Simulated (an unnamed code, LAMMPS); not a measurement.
## Li+ BF4- in ethylene carbonate and dimethyl sulfoxide and propylene carbonate at 260 K (188 atoms): a reference run and its variants

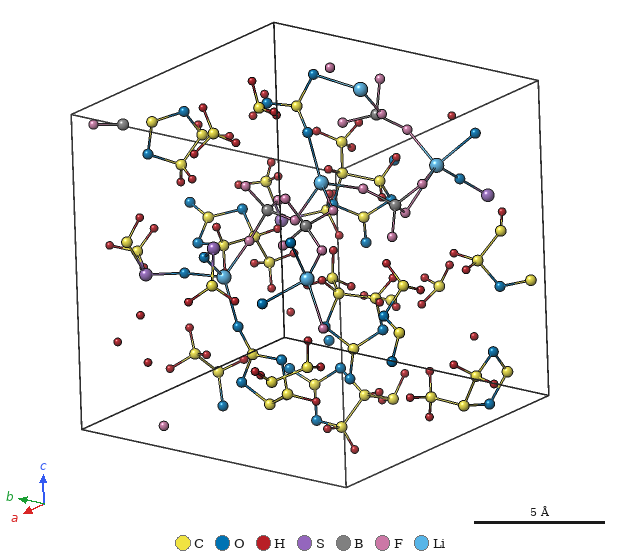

The cell (carbon yellow, oxygen blue, hydrogen red, sulfur purple, boron grey, fluorine pink, lithium blue). Bonds to atoms that aren't drawn are left out. Some periodic images of atoms are drawn too.

Density of this cell: 1.36 g/cm³. The cell holds 188 atoms: 44 C, 34 O, 76 H, 4 S, 5 B, 20 F and 5 Li. Cell: a = 12.861 Å, b = 12.861 Å, c = 12.861 Å, α = 90.0°, β = 90.0°, γ = 90.0°. 4 ethylene carbonate, 4 dimethyl sulfoxide, 6 propylene carbonate, 5 Li+, 5 BF4- placed at random, at 1.36 g/cm³; overlaps pushed apart, then 10 ps at 550 K with stiff harmonic cages for PF6 and BF4 with UFF radii; Joung-Cheatham ions (J. Phys. Chem. B 112, 9020 (2008)); MMFF94 bonds, angles, torsions, charges and radii (Halgren, J. Comput. Chem. 17, 490 (1996)) in harmonic and 12-6 forms; charges of ions scaled by 0.8. Snapshot after 30 ps at 260 K and fixed volume.

Geometry: as built.

Reference run: Kohn-Sham DFT, PBE+D4, PAW (set soft_2), plane waves (unnamed code), cutoff 420 eV, Γ point, fermi-dirac smearing of 0.025 eV.

* r.m.s. force component: 0.9811 eV/Å
* pressure: 2.102 GPa
* gap (highest filled to lowest empty level): 3.649 eV
* SCF cycles: 11
* time: 29 s on 8 threads of Arm Neoverse V2, shared host

Q: Estimate how much each variant changes the results, and its time and memory.
- k-mesh 2×2×2
- functional PBE0+D4
- functional HSE06+D4
- own harder PAW set (1050 eV)
- dispersion off
- crystal.symmetry.detect = false

Each row is set against the plane-wave reference (Kohn-Sham DFT, PBE+D4, PAW (set soft_2), plane waves; r.m.s. force component 0.981 eV/Å). Energies are set beside the reference only for runs with its functional, potentials and electron count. Times are for 8 threads of Arm Neoverse V2, shared host. The reference's time includes ELF and grids, which some other runs skip.

```
                            run  Δ force, r.m.s. (meV/Å)  share of r.m.s. force (%)  Δ energy (meV/atom)  Δ pressure (GPa)  Δ gap (eV)  cycles     time  host memory (GiB)
                      reference                        -                          -                    -                 -           -      11     29 s                3.2
                   k-mesh 2×2×2                    0.285                     0.0291                0.164           -8.0e-4     -0.0025      11  4.1 min                 12
             functional PBE0+D4                      316                       32.2                    -             -3.07        2.43      20  7.5 min                8.5
            functional HSE06+D4                      315                       32.1                    -             -3.02        1.64      19  6.7 min                8.5
   own harder PAW set (1050 eV)                     11.2                       1.15                    -            0.0164       0.004      19    3 min                 12
                 dispersion off                     5.64                      0.575                    -             0.737           0      11     26 s                3.2
crystal.symmetry.detect = false                        0                          0                    -                 0           0      11     27 s                3.2
```

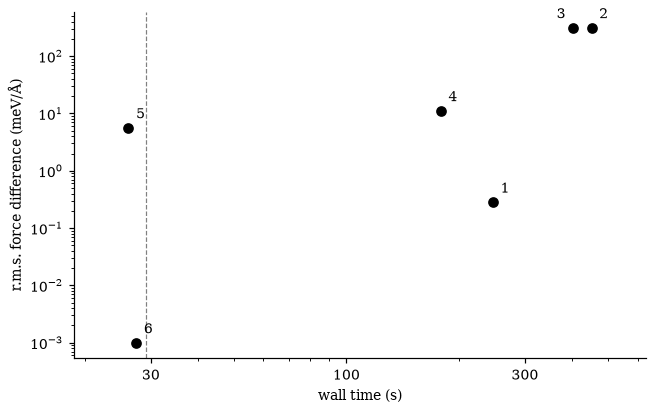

Force difference from the reference against wall time; the dashed line marks the reference's time. Points: 1 k-mesh 2×2×2; 2 functional PBE0+D4; 3 functional HSE06+D4; 4 own harder PAW set (1050 eV); 5 dispersion off; 6 crystal.symmetry.detect = false.

Among the changes of functional, dispersion, potentials or spin set against this reference, functional PBE0+D4 moves the forces most, by 316 meV/Å r.m.s. (32 %). Among numerical settings the force difference runs from 0 meV/Å (crystal.symmetry.detect = false) to 0.28 meV/Å (k-mesh 2×2×2). The gap changes by +2.43 eV with PBE0 (besides, the parameters of the dispersion term change with the functional). 

[Logs are printed without paths, hosts, clocks, repeated set-up lines and the standing remarks that a program may print on its own settings, such as how far it seeks lower states.]

[Hosts, paths, dates, database ids (printed as entryN), source tags and the programs' standing remarks are cut or masked in the printed files.]

[The MMFF94 radii named for the starting cell were scaled by 0.96; in molecules described by MMFF94, hydrogen bound to N, O or S took a small fixed 12-6 site in their place.]
